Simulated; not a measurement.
# C on a Ir(100) slab cut from the Fm-3m phase: an adsorbate along a line and in height

How does the energy of C on a Ir(100) slab cut from the Fm-3m phase (3 atoms of substrate and one adsorbate in a 1 × 1 cell) change over two coordinates at once? A grid of runs gives the map.

Program: an electronic-structure code. Level of theory: DFT LDA, scalar-relativistic, plane waves, PAW. These are calculated values, not measurements.

## 1. Starting point

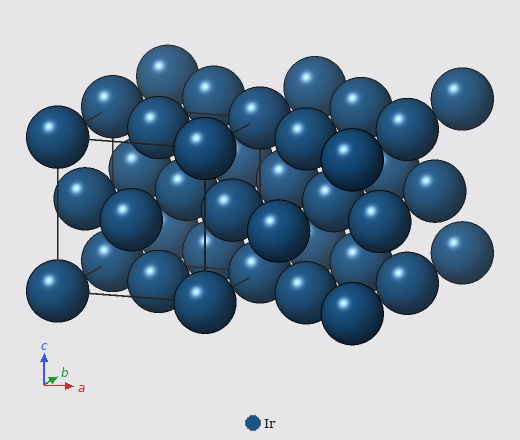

The starting structure, seen slightly off an axis (iridium blue). 2×2×1 cells are drawn. Atoms on the faces are drawn again on the opposite ones. The cell drawn here is the conventional one.

Coordinates:

```cif
data_structure
_symmetry_space_group_name_H-M 'P 1'
_symmetry_Int_Tables_number 1
_cell_length_a 2.7149
_cell_length_b 2.7149
_cell_length_c 2.7149
_cell_angle_alpha 60.000
_cell_angle_beta 60.000
_cell_angle_gamma 60.000
_cell_volume 14.15
loop_
_atom_site_label
_atom_site_type_symbol
_atom_site_fract_x
_atom_site_fract_y
_atom_site_fract_z
_atom_site_occupancy
Ir1 Ir 0.00000 0.00000 0.00000 1
```

The structure comes from the Crystallography Open Database.

## 2. Quick check of gap, pressure and forces

Input file input.yaml:

```yaml
crystal:
  lattice:
    - [0.0, 1.9197, 1.9197]
    - [1.9197, 0.0, 1.9197]
    - [1.9197, 1.9197, 0.0]
  atoms:
    - { symbol: Ir, position: [0.0, 0.0, 0.0] }
basis:
  ecutwfc: 420
kpoints:
  mp_grid: { grid: [8, 8, 8] }
hamiltonian:
  xc: lda
  pseudopotentials: { kind: paw, paw: { folder: soft_1 } }
scf:
  occupations: { method: gaussian, width: 0.1 }
output:
  forces: true
  stress: true
  eigenvalues: true
```

On the command line:

```
> dft run input.yaml --threads 1 --pin off --max-ram 3072MiB --backend cpu --events-out ev --progress --plain --runs-dir out
```

The program printed (excerpt; [...] marks lines left out):

```text
Warning: <dir> the record states the generating functional pbe (its physics header spells it `PBE`), which answers neither for hamiltonian.xc's functional nor for the lda family's — results may be inconsistent (PPs are generated against a specific XC)
Warning: RAYON_NUM_THREADS=1 ignored (pool sized by the plan → 1); use --threads N
[...]
Pseudopotentials: kind: paw
Pseudopotential: Ir, paw, valence charge 17, recommended cutoff 420 eV (normal), <dir>
Functional definition: SPW92
[...]
Crystal: 1 atoms, lattice volume = 14.149 Å³
Basis set: ecut = 420 eV, 283 PW (Γ)
Bands: 13, of which v1, the nominal top of the filled ones, is band 9 counted from 1 (8 counted from 0)
Symmetry: 48 space group operations
Space group: Fm-3m (ITA 225), of the structure as read, at distance tolerance 2.4e-5 Å
k-points: 29 of 512
[...]
SCF iter   1: F=—  HF=-11664.572781 eV  |F-HF|=—  |Δ(HF+E_count)|=         —  Δρ=5.35e-2  dr2=2.65e-1  ethr=3.10e-3  ⟨swp⟩=5.0  Hψ=1947  notcnv=0
[...]
SCF iter   6: F=-11664.471186 eV  HF=-11664.471186 eV  |F-HF|=3.17e-10  |Δ(HF+E_count)|=   9.04e-9  Δρ=2.78e-6  dr2=4.34e-10  ethr=1.95e-10  ⟨swp⟩=2.0  Hψ=1300  notcnv=0
[...]
SCF converged after 6 iterations
Free energy (F): -11664.471186 eV
[...]
E sigma→0 (E₀):  -11664.466541 eV
Entropy (-TS):   -0.009290 eV (-9.290 meV/atom)
Fermi energy:    25.487696 eV
[...]
--- Forces (eV/Å), atoms counted from 1 ---
  atom   1  Ir     0.00000000    -0.00000000    -0.00000000
[...]
--- Stress (GPa, compression-positive) ---
       -7.101225       0.000000      -0.000000
       -0.000000      -7.101225       0.000000
        0.000000      -0.000000      -7.101225
  P = ⅓ Tr σ = -7.1012 GPa (-71.012 kbar)
--- Band table (eV; the first three rows and the last of 29) ---
  k-point 0: bands = ["-67.5647", "-23.9021", "-23.9021", "-23.9021", "14.2802", "21.5246", "21.5246", "21.5246", "24.2656", "24.2656", "39.0875", "44.5614", "44.5614"]
[...]
```

Run time: 0.65 s. Hardware: 1 thread of Arm Neoverse V1, shared host; peak memory 0.23 GiB.

The probe gives pressure -7.1 GPa, largest force 0.00 eV/Å, gap on this mesh none (metal). The gap decides the next run's mesh: 18×18×18 points.

## 3. Full relaxation

Edit input.yaml of step 2 so:

```diff
@@ -10,3 +10,3 @@
 kpoints:
-  mp_grid: { grid: [8, 8, 8] }
+  mp_grid: { grid: [18, 18, 18] }
 hamiltonian:
@@ -20 +20,6 @@
   eigenvalues: true
+relax:
+  adjacent_minimum: "off"
+  f_tol: 0.005
+  max_steps: 80
+  cell: { stress_tol: 0.05 }
```

On the command line:

```
> dft run input.yaml --threads 1 --pin off --max-ram 3072MiB --backend cpu --events-out ev --progress --plain --runs-dir out
```

The program printed:

```text
Warning: <dir> the record states the generating functional pbe (its physics header spells it `PBE`), which answers neither for hamiltonian.xc's functional nor for the lda family's — results may be inconsistent (PPs are generated against a specific XC)
Warning: RAYON_NUM_THREADS=1 ignored (pool sized by the plan → 1); use --threads N
Engine: dft, aarch64-unknown-linux-gnu
[... 3 set-up lines as earlier in the session ...]
  exchange = slater_x
  correlation = pw_c
Crystal: 1 atoms, lattice volume = 14.149 Å³
Basis set: ecut = 420 eV, 283 PW (Γ)
Bands: 13, of which v1, the nominal top of the filled ones, is band 9 counted from 1 (8 counted from 0)
[... 2 set-up lines as earlier in the session ...]
k-points: 195 of 5832
Non-local potential: Ir, projectors of the file, l = 0: 3, l = 1: 2, l = 2: 2, l = 3: 1
PAW form: soft (Blöchl's): semilocal exchange-correlation on the pseudo side does not see the compensation charge
PAW frozen core: Ir, regenerated for the run's functional, and the local potential with it (the file was generated under x = pbe(κ = 0.804, μ = 0.2195149727645171), c = pbe(β = 0.06672455060314922))
PAW one-centre angular grid: Ir, 590 points (default); XC on 64 Gauss nodes
Initial density: superposition of atomic densities (chi_scale 0.1, normalization cell)
Initial wavefunctions: pseudopotential atomic-orbital guess
Functional: x = slater, c = lda
SCF iter   1: F=—  HF=-11664.649302 eV  |F-HF|=—  |Δ(HF+E_count)|=         —  Δρ=5.03e-2  dr2=2.59e-1  ethr=3.10e-3  ⟨swp⟩=5.0  Hψ=13062  notcnv=0
preconditioner: auto → none  [metal: Δε(μ)=0.005 eV  Ē_g=14.170 eV  σ=0.100 eV  W_gap=0.03  n_scr=0 (ndim 8)  ℏωp=29.6 eV  f_vac=0.000  D(μ)=1.00/eV (n_scr^D=14)]
SCF iter   2: F=—  HF=-11664.553699 eV  |F-HF|=—  |Δ(HF+E_count)|=   9.56e-2  Δρ=1.57e-2  dr2=7.75e-3  ethr=1.52e-3  ⟨swp⟩=2.6  Hψ=5502  notcnv=0  defer=78
SCF iter   3: F=—  HF=-11664.550263 eV  |F-HF|=—  |Δ(HF+E_count)|=   3.44e-3  Δρ=7.01e-3  dr2=1.58e-3  ethr=4.56e-5  ⟨swp⟩=1.9  Hψ=3748  notcnv=0  defer=78
SCF iter   4: F=—  HF=-11664.549427 eV  |F-HF|=—  |Δ(HF+E_count)|=   8.36e-4  Δρ=1.94e-4  dr2=1.49e-6  ethr=9.31e-6  ⟨swp⟩=1.0  Hψ=2457  notcnv=0  defer=78
SCF iter   5: F=—  HF=-11664.549422 eV  |F-HF|=—  |Δ(HF+E_count)|=   4.98e-6  Δρ=3.25e-5  dr2=3.74e-8  ethr=5.88e-10  ⟨swp⟩=7.3  Hψ=12588  notcnv=0
SCF iter   6: F=-11664.549422 eV  HF=-11664.549422 eV  |F-HF|=5.15e-10  |Δ(HF+E_count)|=   1.22e-8  Δρ=3.60e-6  dr2=6.83e-10  ethr=2.20e-10  ⟨swp⟩=2.1  Hψ=8917  notcnv=0
SCF 1 converged in 6 iterations: F = -11664.549422 eV  dr2 = 6.83e-10
relax step   1: F+E_penalty+E_count = -11664.54942213 eV  Δ(F+E_penalty+E_count) = +0.000e0 eV  max|allowed force component| = 0.000e0 eV/Å  Δτ_max = 0.0000 Å  P = -8.560 GPa  Ω = 14.149 Å³  (6 SCF iters, dr2 threshold 1.00e-7 eV, accepted)
Crystal: 1 atoms, lattice volume = 13.268 Å³
Basis set: ecut = 420 eV, 259 PW (Γ)
Initial density: handed on by an earlier stage of this run
Initial wavefunctions: those handed on with the density
iter 1 solved again at ethr=2.52e-6 eV; its pass at ethr=3.10e-3 eV (dr2=4.29e-4 eV) is discarded
SCF iter   1: F=—  HF=-11664.526147 eV  |F-HF|=—  |Δ(HF+E_count)|=         —  Δρ=2.54e-3  dr2=4.03e-4  ethr=2.52e-6  ⟨swp⟩=1.6  Hψ=18779  notcnv=0
preconditioner: auto → none  [metal: Δε(μ)=0.028 eV  Ē_g=15.026 eV  σ=0.100 eV  W_gap=0.16  n_scr=0 (ndim 8)  ℏωp=30.6 eV  f_vac=0.000  D(μ)=0.90/eV (n_scr^D=14)]
SCF iter   2: F=—  HF=-11664.526133 eV  |F-HF|=—  |Δ(HF+E_count)|=   1.41e-5  Δρ=1.09e-3  dr2=3.96e-5  ethr=2.37e-6  ⟨swp⟩=2.2  Hψ=3252  notcnv=0
SCF iter   3: F=—  HF=-11664.526157 eV  |F-HF|=—  |Δ(HF+E_count)|=   2.32e-5  Δρ=3.08e-4  dr2=4.54e-6  ethr=2.33e-7  ⟨swp⟩=1.8  Hψ=3100  notcnv=0
SCF iter   4: F=-11664.526159 eV  HF=-11664.526159 eV  |F-HF|=2.30e-9  |Δ(HF+E_count)|=   2.07e-6  Δρ=2.20e-5  dr2=2.21e-8  ethr=5.88e-10  ⟨swp⟩=3.3  Hψ=10188  notcnv=0
SCF 2 converged in 4 iterations: F = -11664.526159 eV  dr2 = 2.21e-8
relax step   2: F+E_penalty+E_count = -11664.52615859 eV  Δ(F+E_penalty+E_count) = +2.326e-2 eV  max|allowed force component| = 0.000e0 eV/Å  Δτ_max = 0.0000 Å  P = +18.882 GPa  Ω = 13.268 Å³  energy of the carried Pulay correction = +3.123e-4 eV  (4 SCF iters, dr2 threshold 1.00e-7 eV, rejected (line search))
Crystal: 1 atoms, lattice volume = 13.862 Å³
iter 1 solved again at ethr=6.12e-7 eV; its pass at ethr=3.10e-3 eV (dr2=1.04e-4 eV) is discarded
SCF iter   1: F=—  HF=-11664.557994 eV  |F-HF|=—  |Δ(HF+E_count)|=         —  Δρ=1.69e-3  dr2=1.86e-4  ethr=6.12e-7  ⟨swp⟩=2.0  Hψ=18924  notcnv=0
eigensolver tolerance schedule calibrated: the retry pair's looser diagonalisation under-reported the residual by θ = 0.44 (0.12/decade); ethr = c·dr2/N_el runs at the constant in force after the calibration composes with the one it found (an armed cap, an earlier calibration), c = 7.0e-2
preconditioner: auto → none  [metal: Δε(μ)=0.020 eV  Ē_g=14.481 eV  σ=0.100 eV  W_gap=0.11  n_scr=0 (ndim 8)  ℏωp=29.9 eV  f_vac=0.000  D(μ)=0.98/eV (n_scr^D=14)]
SCF iter   2: F=—  HF=-11664.557993 eV  |F-HF|=—  |Δ(HF+E_count)|=   1.03e-6  Δρ=7.46e-4  dr2=2.01e-5  ethr=6.12e-7  ⟨swp⟩=2.0  Hψ=3421  notcnv=0
SCF iter   3: F=—  HF=-11664.558000 eV  |F-HF|=—  |Δ(HF+E_count)|=   6.72e-6  Δρ=2.10e-4  dr2=2.54e-6  ethr=8.32e-8  ⟨swp⟩=2.4  Hψ=3874  notcnv=0
SCF iter   4: F=—  HF=-11664.558002 eV  |F-HF|=—  |Δ(HF+E_count)|=   2.21e-6  Δρ=1.53e-5  dr2=1.17e-8  ethr=1.05e-8  ⟨swp⟩=2.0  Hψ=3412  notcnv=0
SCF iter   5: F=—  HF=-11664.558002 eV  |F-HF|=—  |Δ(HF+E_count)|=   2.67e-9  Δρ=7.68e-7  dr2=2.34e-11  ethr=4.85e-11  ⟨swp⟩=2.2  Hψ=3856  notcnv=0
SCF iter   6: F=-11664.558002 eV  HF=-11664.558002 eV  |F-HF|=7.28e-12  |Δ(HF+E_count)|=  9.09e-12  Δρ=7.33e-8  dr2=2.44e-13  ethr=1.00e-12  ⟨swp⟩=5.0  Hψ=9037  notcnv=0
SCF 3 converged in 6 iterations: F = -11664.558002 eV  dr2 = 2.44e-13
relax step   3: F+E_penalty+E_count = -11664.55800182 eV  Δ(F+E_penalty+E_count) = -8.580e-3 eV  max|allowed force component| = 0.000e0 eV/Å  Δτ_max = 0.0000 Å  P = -0.743 GPa  Ω = 13.862 Å³  energy of the carried Pulay correction = +9.962e-5 eV  (6 SCF iters, accepted)
Crystal: 1 atoms, lattice volume = 13.835 Å³
iter 1 solved again at ethr=1.63e-9 eV; its pass at ethr=3.10e-3 eV (dr2=2.77e-7 eV) is discarded
SCF iter   1: F=—  HF=-11664.558070 eV  |F-HF|=—  |Δ(HF+E_count)|=         —  Δρ=7.80e-5  dr2=4.41e-7  ethr=1.63e-9  ⟨swp⟩=3.1  Hψ=17902  notcnv=0
preconditioner: auto → none  [metal: Δε(μ)=0.021 eV  Ē_g=14.503 eV  σ=0.100 eV  W_gap=0.12  n_scr=0 (ndim 8)  ℏωp=29.9 eV  f_vac=0.000  D(μ)=0.97/eV (n_scr^D=14)]
SCF iter   2: F=-11664.558070 eV  HF=-11664.558070 eV  |F-HF|=1.92e-8  |Δ(HF+E_count)|=   4.19e-8  Δρ=3.27e-5  dr2=3.86e-8  ethr=5.88e-10  ⟨swp⟩=2.8  Hψ=8807  notcnv=0
SCF 4 converged in 2 iterations: F = -11664.558070 eV  dr2 = 3.86e-8
relax step   4: F+E_penalty+E_count = -11664.55807023 eV  Δ(F+E_penalty+E_count) = -6.841e-5 eV  max|allowed force component| = 0.000e0 eV/Å  Δτ_max = 0.0000 Å  P = +0.035 GPa  Ω = 13.835 Å³  energy of the carried Pulay correction = +1.090e-4 eV  (2 SCF iters, dr2 threshold 1.00e-7 eV, accepted)
Initial wavefunctions: pseudopotential atomic-orbital guess (no wavefunctions were taken with the density)
iter 1 solved again at ethr=7.91e-8 eV; its pass at ethr=3.10e-3 eV (dr2=1.35e-5 eV) is discarded
SCF iter   1: F=—  HF=-11664.557950 eV  |F-HF|=—  |Δ(HF+E_count)|=         —  Δρ=6.09e-5  dr2=1.17e-7  ethr=7.91e-8  ⟨swp⟩=3.0  Hψ=19998  notcnv=0
SCF iter   2: F=—  HF=-11664.557950 eV  |F-HF|=—  |Δ(HF+E_count)|=   4.37e-8  Δρ=2.75e-5  dr2=2.26e-8  ethr=6.88e-10  ⟨swp⟩=2.2  Hψ=4078  notcnv=0
SCF iter   3: F=—  HF=-11664.557950 eV  |F-HF|=—  |Δ(HF+E_count)|=   6.02e-9  Δρ=4.22e-6  dr2=1.89e-9  ethr=1.33e-10  ⟨swp⟩=2.0  Hψ=4067  notcnv=0
SCF iter   4: F=—  HF=-11664.557950 eV  |F-HF|=—  |Δ(HF+E_count)|=  5.02e-10  Δρ=6.82e-7  dr2=2.04e-11  ethr=1.11e-11  ⟨swp⟩=2.3  Hψ=3777  notcnv=0
SCF iter   5: F=-11664.557950 eV  HF=-11664.557950 eV  |F-HF|=3.64e-12  |Δ(HF+E_count)|=  1.09e-11  Δρ=5.52e-8  dr2=3.15e-13  ethr=1.00e-12  ⟨swp⟩=5.0  Hψ=8977  notcnv=0
SCF 5 converged in 5 iterations: F = -11664.557950 eV  dr2 = 3.15e-13
relax step   5: F+E_penalty+E_count = -11664.55794983 eV  Δ(F+E_penalty+E_count) = +1.204e-4 eV  max|allowed force component| = 0.000e0 eV/Å  Δτ_max = 0.0000 Å  P = +0.041 GPa  Ω = 13.835 Å³  stress off target by 4.13e-2 GPa  SCF on the basis re-selected at this cell (its energy is not comparable with the rows above)  (5 SCF iters)
basis re-selected at this cell: Δ(F+E_penalty+E_count) = +1.204e-4 eV, ΔP = +0.006 GPa vs the last step (what re-selecting the basis moved, of the pressure what is left beyond the Pulay correction that the steps carried, after the strain that the cell walked since its last selection, with what the two solves' SCF thresholds leave and, on support functions, any second-order correction that the steps lacked; it is no measure of the basis error at this ecutwfc). This SCF's stress stands 4.13e-2 GPa from its target on what of the cell is left free (relax.cell.stress_tol is 5.00e-2 GPa) and its largest allowed force component is 0.00e0 eV/Å (relax.f_tol is 5.00e-3 eV/Å): within both
SCF converged after 5 iterations
Free energy (F): -11664.557950 eV
Harris-Foulkes:  -11664.557950 eV  (|F-HF|=3.64e-12)
Internal energy: -11664.553087 eV  (E = F + TS)
E sigma→0 (E₀):  -11664.555519 eV
Entropy (-TS):   -0.004862 eV (-4.862 meV/atom)
Fermi energy:    26.208160 eV
--- Per-component energies (eV) ---
  E_band       = -78.568314
  E_kinetic    = 541.738073
  E_local      = -1079.422907  (includes V_loc(G=0)·N_el)
  E_nonlocal   = 196.951521
  E_hartree    = 403.151326
  E_xc         = -229.817640
  E_vxc        = -257.559936  (∫ρ·V_xc dr)
  E_paw        = -8994.176215  (= ΣΔE_a)
  E_vpaw       = -286.578072  (= ΣTr[D̂ρ^β])
  E_aug_tail   = 0.000334  (compensation charges beyond the density's cutoff)
  E_ewald      = -2503.389262
  E_core_change = 0.411683  (= ΣΔE_core)
  E_smearing   = -0.004862  (= −TS)
  E_closure    = 0.000000  (closes the sum)
  Σ components = -11664.557950   (vs F -11664.557950, Δ=0.00e0)
--- Forces (eV/Å), atoms counted from 1 ---
  atom   1  Ir    -0.00000000    -0.00000000     0.00000000
  max |Σ_I F_I| component: 8.22e-32 eV/Å
--- Stress (GPa, compression-positive) ---
        0.041320       0.000000      -0.000000
       -0.000000       0.041320      -0.000000
       -0.000000       0.000000       0.041320
  P = ⅓ Tr σ = 0.0413 GPa (0.413 kbar)
--- Band table (eV; the first three rows and the last of 195) ---
  k-point 0: bands = ["-66.9069", "-23.2206", "-23.2206", "-23.2206", "14.7755", "22.1262", "22.1262", "22.1262", "24.9473", "24.9473", "39.7669", "45.3446", "45.3446"]
  k-point 1: bands = ["-66.9047", "-23.2476", "-23.2242", "-23.2242", "14.9176", "22.0491", "22.1882", "22.1882", "24.9055", "24.9055", "40.0149", "44.6973", "45.5825"]
  k-point 2: bands = ["-66.8984", "-23.3248", "-23.2348", "-23.2348", "15.3284", "21.8520", "22.3506", "22.3506", "24.8138", "24.8138", "40.6970", "43.3742", "46.2767"]
  k-point 194: bands = ["-66.8098", "-23.8295", "-23.7443", "-23.5465", "19.6210", "20.6041", "21.6998", "24.3994", "27.7239", "34.4533", "34.6736", "35.9539", "39.7515"]
--- Relaxed structure (4 steps of the walk, 3 accepted, 1 SCFs on fresh bases) ---
  F+E_penalty+E_count = -11664.55794983 eV   max|allowed force component| = 0.000e0 eV/Å   (the final SCF, on the basis selected at the relaxed cell)
  cell:  # Å, volume = 13.8354 Å³
    - [3.5667604230269123e-34, 1.905406057881318, 1.905406057881318]
    - [1.905406057881318, 2.547686016447795e-35, 1.905406057881318]
    - [1.905406057881318, 1.905406057881318, 0.0]
  atoms:
    - { symbol: Ir, position: [0.0, 0.0, 0.0] }
```

Wall time 12 s (1 thread of Arm Neoverse V1, shared host); peak memory 0.27 GiB.

Step by step:

```
step  E - E(step 1) (eV/cell)  largest force component (eV/Å)  pressure (GPa)  volume (Å³)
   1                   0.0000                          0.0000           -8.56        14.15
   2                   0.0233                          0.0000           18.88        13.27
   3                  -0.0086                          0.0000           -0.74        13.86
   4                  -0.0086                          0.0000            0.03        13.84
   5                  -0.0085                          0.0000            0.04        13.84
```

Step 1 is the start. Step 5 repeats the geometry before it on a plane-wave basis chosen anew for that cell, so its energy need not be comparable with the rows above. Step 2 was tried and not accepted.

Lengths and angles in the start's conventional setting:

|  | before | after | change |
| --- | --- | --- | --- |
| a (Å) | 3.839 | 3.811 | -0.7 % |
| b (Å) | 3.839 | 3.811 | -0.7 % |
| c (Å) | 3.839 | 3.811 | -0.7 % |
| volume (Å³/atom) | 14.15 | 13.84 | -2.2 % |
| shortest distance (Å) | 2.715 | 2.695 | -0.7 % |
| space group (0.01 Å) | Fm-3m | Fm-3m | same |

The run keeps the 48 symmetry operations of the start, so it could not have lowered the symmetry.

(Continued in part 2 of 4.)
